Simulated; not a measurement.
# Cr₂CdS₄: magnetic order against temperature

Cr₂CdS₄, cubic, space group Fd3̄m (No. 227), with a = 10.217 Å. Classical Heisenberg spins (864 of them), simulated by Monte Carlo with exchange couplings computed with PBE with a Hubbard term (U − J = 3.5 eV on Cr, a chosen value on which the result depends).

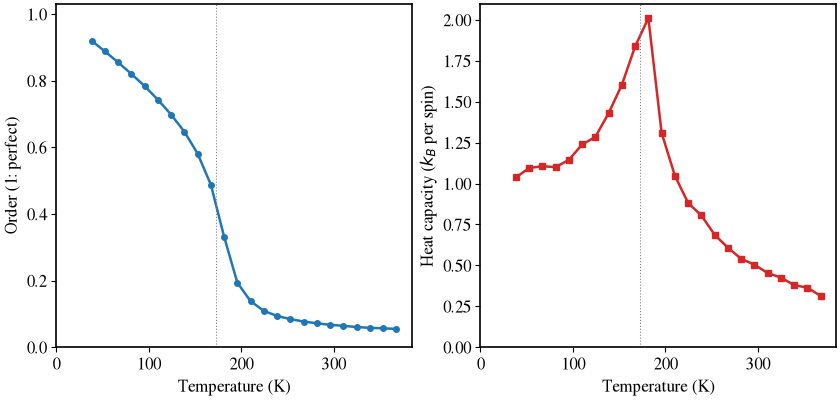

The heat capacity peaks near 173 K, where the ferromagnetic order breaks down; the grid of temperatures makes this uncertain by some 14 K. Mean-field theory with the same couplings puts the transition at 313 K, about 80 % higher, because it leaves out the fluctuations of neighbouring spins. Couplings and temperature belong to the order that was computed; the real material may order differently. Above the peak a little order remains because the simulated piece of crystal is finite, and the scatter of the points is statistical. Towards low temperature the heat capacity tends to one k_B per spin, not to zero: the spins are classical vectors.

Measured cost: 11 min on 8 threads of Arm Neoverse V2, shared host (SCF, exchange couplings and bands, from a saved state, PBE+U, spin-polarised, Cr2CdS4, 14 atoms, k-mesh 6×6×6, cutoff 420 eV). The earlier runs whose files it reads are not counted.
